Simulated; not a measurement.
## Run report: CH$_{4}$BClFN, single-point calculation

CH$_{4}$BClFN, computed with RKS PBE0-D4/def2-TZVPP.

The geometry is a transition state. The reaction was set up to form F2–H5 and to break B1–F2 and N3–H5 (atoms counted from 1 in the order of the input); sticks are drawn by distance alone. The geometry comes from this level: PBE0-D4/def2-TZVP.

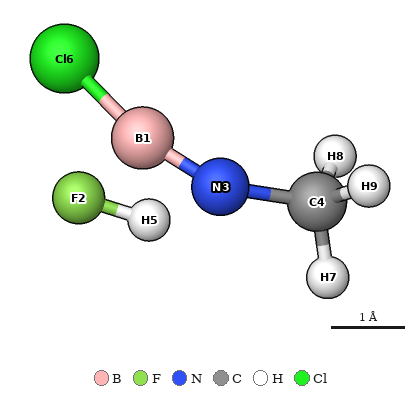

Fig. 1: The structure (ball-and-stick view, seen at a tilt; atoms are numbered from 1 in the order of the input). Bond lengths as drawn: B–Cl 1.70 Å, B–N 1.29 Å, C–H 1.09 Å, C–N 1.42 Å and F–H 1.03 Å.

## Key numbers

```tsv
quantity	value
outcome	converged
total energy	−18501.0214 eV
mean-field energy	−18500.8788 eV
dispersion energy	−0.1425 eV
SCF solution under orbital rotations	stable
HOMO	−7.78 eV
LUMO	0.67 eV
hardware	4 threads of Arm Neoverse V1, 23 GiB of memory available, shared host
wall time	2.3 s (CPU time 8.3 s)
peak memory	0.47 GiB
```

## Input
```yaml
crystal:
  periodic: [false, false, false]
  atoms:
    - {symbol: B, position_ang: [-0.915601, 0.659882, -0.550250]}
    - {symbol: F, position_ang: [-0.428544, 0.342304, -2.340606]}
    - {symbol: N, position_ang: [0.073909, -0.051042, -0.126528]}
    - {symbol: C, position_ang: [0.710293, -0.522393, 1.057939]}
    - {symbol: H, position_ang: [0.179927, -0.101482, -1.641477]}
    - {symbol: Cl, position_ang: [-2.303801, 1.647558, -0.534284]}
    - {symbol: H, position_ang: [1.745534, -0.172178, 1.101483]}
    - {symbol: H, position_ang: [0.200151, -0.187114, 1.965341]}
    - {symbol: H, position_ang: [0.738030, -1.615636, 1.068284]}
basis:
  gaussian: {orbitals: def2-TZVPP}
hamiltonian: {xc: pbe0, dispersion: d4}
output: {orbitals: {seedname: orbitals}}
```

Launched with:
```bash
dft run in.yaml --threads 4 --pin off --events-out ev --progress --plain --max-ram 9574MiB
```

## Output
```
Functional definition: PBE0
  name "PBE0"
  cite "Adamo & Barone, J. Chem. Phys. 110, 6158 (1999) doi:10.1063/1.478522"
  cite "Perdew, Burke & Ernzerhof, Phys. Rev. Lett. 77, 3865 (1996) doi:10.1103/PhysRevLett.77.3865"
  parent pbe
  parameter a = 0.25
  parameter kappa = 0.804
  parameter beta = 0.06672455060314922
  exchange = (1 - a)*pbe_x(kappa = kappa, mu = beta*pi^2/3) + a*exact_x
  correlation = pbe_c(beta = beta)
1221 factors; their error is unknown
mean field evaluation 1: about -18492.1233 eV, gradient 6.6e1 eV
mean field evaluation 2: about -18472.6341 eV, gradient 1.1e2 eV
mean field evaluation 4: about -18500.7477 eV, gradient 7.9e0 eV
mean field evaluation 8: about -18500.8332 eV, gradient 1.9e-1 eV
mean field evaluation 16: about -18500.8788 eV, gradient 1.1e-4 eV
mean field -18500.87880245 eV, -679.8947556440 hartree, gradient 4.3e-5 eV, S^2 0.000000; 0 other end points of the search recorded, 0 dependent functions left out
reference -18500.87883257 eV, -679.8947567508 hartree; 24, 24 occupied and 198, 198 virtual orbitals, 1221 factors
Total energy: -18501.02136267 eV, -679.8999946356 hartree
```

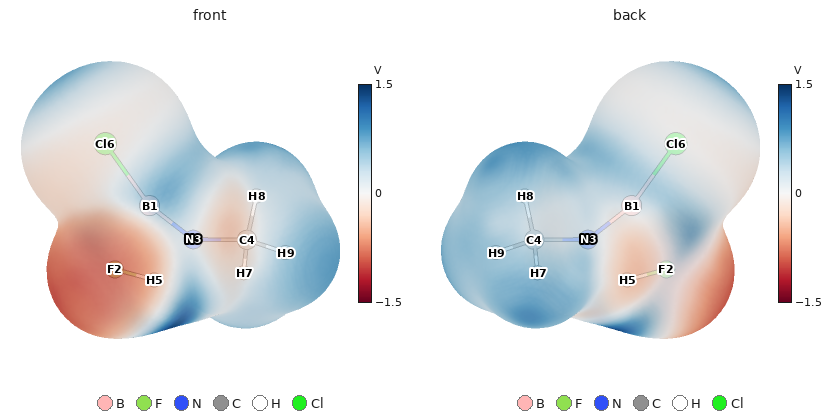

Fig. 2: The molecular electrostatic potential painted on the density surface at 0.002 e/bohr³, seen at a tilt and from behind; red is negative and blue positive.

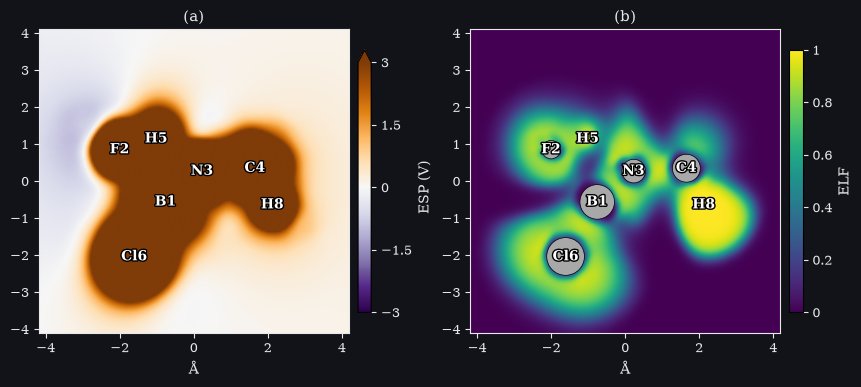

Fig. 3: (a) molecular electrostatic potential; (b) electron localisation function on the plane of atoms N3, C4 and H8. Grey discs, where drawn, cover atomic cores. B1···F2 (1.88 Å): the ELF peaks at about 0.85 between the atoms. B–N (1.29 Å): the ELF peaks at about 0.85 between the atoms, which marks a shared but strongly polarised pair. C–N (1.42 Å): the ELF peaks at about 0.90 between the atoms, which marks localised, shared-pair bonding. F–H (1.03 Å): the ELF climbs to about 0.95 towards the hydrogen, as it does in any bond to H; a covalent bond by its length.

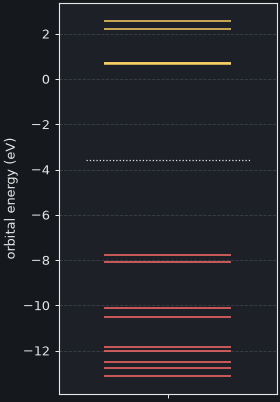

Fig. 4: Orbital energies near the frontier; the dotted line parts filled from empty levels, and levels within 0.02 eV of each other stand side by side. Highest filled −7.78 eV, lowest empty 0.67 eV, 8.45 eV apart.
